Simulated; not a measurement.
# The cluster TiS₃− (doublet): a spread of methods and bases

Aim: run the cluster TiS₃− (doublet) under a spread of inputs, and see what each costs and gives.

Method: the settings change from run to run; program: unnamed code, Gaussian basis.

## 1. The geometry

The structure was relaxed beforehand with PBE0-D4/def2-SVPD.

4 atoms, charge -1, spin multiplicity 2.

Atoms are counted from 1 here; the program's logs count them from 0.

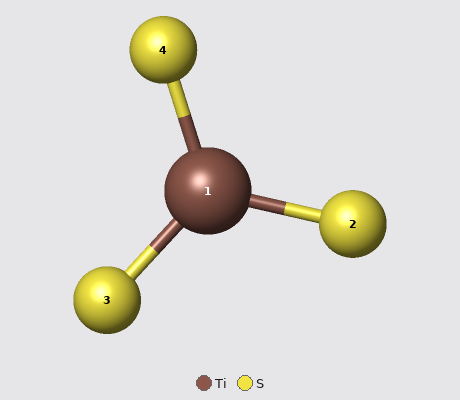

The structure; titanium brown, sulfur yellow; atoms are numbered from 1 in the order of the file.

## 2. revPBE0/pcseg-2

This run has charge -2, multiplicity 1, unrestricted orbitals, atoms shaken by 0.03 Å, a point charge of -1.00 e beside it.

in.yaml

```yaml
crystal:
  periodic: [false, false, false]
  atoms:
    - {symbol: Ti, position_ang: [-0.082785, -0.011129, 0.036511]}
    - {symbol: S, position_ang: [0.184828, 0.908499, -1.906436]}
    - {symbol: S, position_ang: [1.037499, -1.884980, 0.418455]}
    - {symbol: S, position_ang: [-1.155686, 1.046538, 1.554117]}
basis:
  gaussian: {orbitals: pcseg-2, point_charges: [{charge: -1.00, position_ang: [5.972, -0.609, 0.397]}]}
total_charge: -2
magnetization: {spin_polarized: true, initial_magnetization: 0}
hamiltonian: {xc: {name: revPBE0}}
scf: {omitted_lower_state_checks: [starts]}
```

Run with:

```console
$ dft run in.yaml --threads 4 --pin off --events-out ev --progress --plain --max-ram 3916MiB
```

What it wrote:

```text
Functional definition: revPBE0
  name "revPBE0"
  cite "Zhang & Yang, Phys. Rev. Lett. 80, 890 (1998) doi:10.1103/PhysRevLett.80.890"
  cite "Adamo & Barone, J. Chem. Phys. 110, 6158 (1999) doi:10.1063/1.478522"
  cite "Perdew, Burke & Ernzerhof, Phys. Rev. Lett. 77, 3865 (1996) doi:10.1103/PhysRevLett.77.3865"
  parameter a = 0.25
  parameter kappa = 1.245
  parameter beta = 0.06672455060314922
  exchange = (1 - a)*pbe_x(kappa = kappa, mu = beta*pi^2/3) + a*exact_x
  correlation = pbe_c(beta = beta)
these checks for a lower state are left out or cut short: starts
1360 factors; their error is unknown
mean field evaluation 1: about -55608.0792 eV, gradient 3.1e1 eV
mean field evaluation 2: about -55230.0450 eV, gradient 3.3e2 eV
mean field evaluation 4: about -55608.8691 eV, gradient 3.5e1 eV
mean field evaluation 8: about -55613.4788 eV, gradient 7.2e-2 eV
mean field evaluation 16: about -55613.7476 eV, gradient 1.7e-4 eV
mean field -55613.74764090 eV, -2043.7675294510 hartree, gradient 2.7e-5 eV, S^2 0.000000; 0 other end points of the search recorded, 0 dependent functions left out
reference -55613.74766924 eV, -2043.7675304925 hartree; 36, 36 occupied and 122, 122 virtual orbitals, 1360 factors
Total energy: -55613.74766924 eV, -2043.7675304925 hartree
Checks for a lower state left out: starts
```

It took 4.5 s on 4 threads of AMD EPYC 7R43, shared host; peak memory 0.63 GiB.

⟨S²⟩ 0.000.

## 3. r2SCAN0/def2-SVP

This run has a grid of angular degree 23, D3(BJ) dispersion.

in.yaml

```yaml
crystal:
  periodic: [false, false, false]
  atoms:
    - {symbol: Ti, position_ang: [-0.043031, -0.026773, -0.016562]}
    - {symbol: S, position_ang: [0.200338, 0.915894, -1.951395]}
    - {symbol: S, position_ang: [1.015465, -1.862779, 0.430741]}
    - {symbol: S, position_ang: [-1.172772, 0.973657, 1.537216]}
basis:
  gaussian: {orbitals: def2-SVP, final_grid: {core_spheres: 8, valence_spheres: 7, degree: 23}}
total_charge: -1
magnetization: {spin_polarized: true, initial_magnetization: 1}
hamiltonian: {xc: {name: r2SCAN0}, dispersion: d3bj}
scf: {omitted_lower_state_checks: [starts]}
```

Launched as before.

What it wrote (excerpt; [...] marks lines left out):

```text
Warning: the engine holds no damping parameters fitted to this dispersion correction and functional, so the run takes those fitted to r2scan0 beside the three-body term, which d3bj leaves out (hamiltonian.dispersion, under Limitations)
Functional definition: r2SCAN0
  name "r2SCAN0"
  cite "Bursch, Neugebauer, Ehlert & Grimme, J. Chem. Phys. 156, 134105 (2022) doi:10.1063/5.0086040"
  cite "Furness, Kaplan, Ning, Perdew & Sun, J. Phys. Chem. Lett. 11, 8208 (2020) doi:10.1021/acs.jpclett.0c02405"
  cite "Furness, Kaplan, Ning, Perdew & Sun, J. Phys. Chem. Lett. 11, 9248 (2020) doi:10.1021/acs.jpclett.0c03077"
  parent r2scan
[...]
824 factors; integrals over basis functions are off by at most 9.1e-4 eV
[...]
mean field -55608.72649465 eV, -2043.5830057298 hartree, gradient 2.5e-5 eV, S^2 0.812099; 0 other end points of the search recorded, 0 dependent functions left out
reference -55608.72653447 eV, -2043.5830071932 hartree; 36, 35 occupied and 49, 50 virtual orbitals, 824 factors
Total energy: -55608.78852451 eV, -2043.5852852852 hartree
Checks for a lower state left out: starts
```

Run time: 2.9 s. Hardware: 4 threads of AMD EPYC 7R43, shared host.

⟨S²⟩ 0.812.

## 4. SVWN5/pcseg-2

This run has atoms shaken by 0.03 Å.

in.yaml

```yaml
crystal:
  periodic: [false, false, false]
  atoms:
    - {symbol: Ti, position_ang: [0.006440, -0.061257, 0.003610]}
    - {symbol: S, position_ang: [0.186252, 0.902129, -1.925749]}
    - {symbol: S, position_ang: [1.028437, -1.939825, 0.405960]}
    - {symbol: S, position_ang: [-1.143153, 0.976469, 1.492006]}
basis:
  gaussian: {orbitals: pcseg-2}
total_charge: -1
magnetization: {spin_polarized: true, initial_magnetization: 1}
hamiltonian: {xc: {name: SVWN5}}
scf: {omitted_lower_state_checks: [starts]}
output: {forces: true}
```

The command is unchanged.

What it wrote (excerpt; [...] marks lines left out):

```text
Functional definition: SVWN5
  name "SVWN5"
  cite "Dirac, Proc. Camb. Phil. Soc. 26, 376 (1930) doi:10.1017/S0305004100016108"
  cite "Slater, Phys. Rev. 81, 385 (1951) doi:10.1103/PhysRev.81.385"
  cite "Vosko, Wilk & Nusair, Can. J. Phys. 58, 1200 (1980) doi:10.1139/p80-159"
[...]
1187 factors; their error is unknown
[...]
mean field -55463.52735731 eV, -2038.2470358521 hartree, gradient 1.3e-5 eV, S^2 0.755687; 0 other end points of the search recorded, 0 dependent functions left out
[...]
reference -55463.52738839 eV, -2038.2470369944 hartree; 36, 35 occupied and 122, 123 virtual orbitals, 1187 factors
Total energy: -55463.52738839 eV, -2038.2470369944 hartree
Atom 0 at     0.006440    -0.061257     0.003610 Å, force     0.155598    -0.156948    -0.195598 eV/Å
Atom 1 at     0.186252     0.902129    -1.925749 Å, force     0.016680    -0.034333     0.017929 eV/Å
Atom 2 at     1.028437    -1.939825     0.405960 Å, force    -0.069938     0.123099    -0.005351 eV/Å
Atom 3 at    -1.143153     0.976469     1.492006 Å, force    -0.102340     0.068181     0.183020 eV/Å
Dipole moment:    -0.038042    -0.005006    -0.006103 e Å
Checks for a lower state left out: starts
```

Run time: 2 s. Hardware: 4 threads of AMD EPYC 7R43, shared host.

Largest force 0.295 eV/Å, ⟨S²⟩ 0.756.

## 5. The runs in one table

```
           level  charge  multiplicity              geometry  functions  energy (eV)   time
 revPBE0/pcseg-2      -2             1  shaken, point charge        158   -55613.748  4.5 s
r2SCAN0/def2-SVP      -1             2               relaxed         85   -55608.789  2.9 s
   SVWN5/pcseg-2      -1             2                shaken        158   -55463.527    2 s
```

## 6. What came out

| quantity | value |
| --- | --- |
| runs | 3 |
| quickest | SVWN5/pcseg-2, 2 s |
| slowest | revPBE0/pcseg-2, 4.5 s |

In words: The runs differ in state or geometry as well as level, so their energies can't be set against each other. revPBE0/pcseg-2 took 2 times as long as SVWN5/pcseg-2. The jobs differ in tasks and options as well as level.
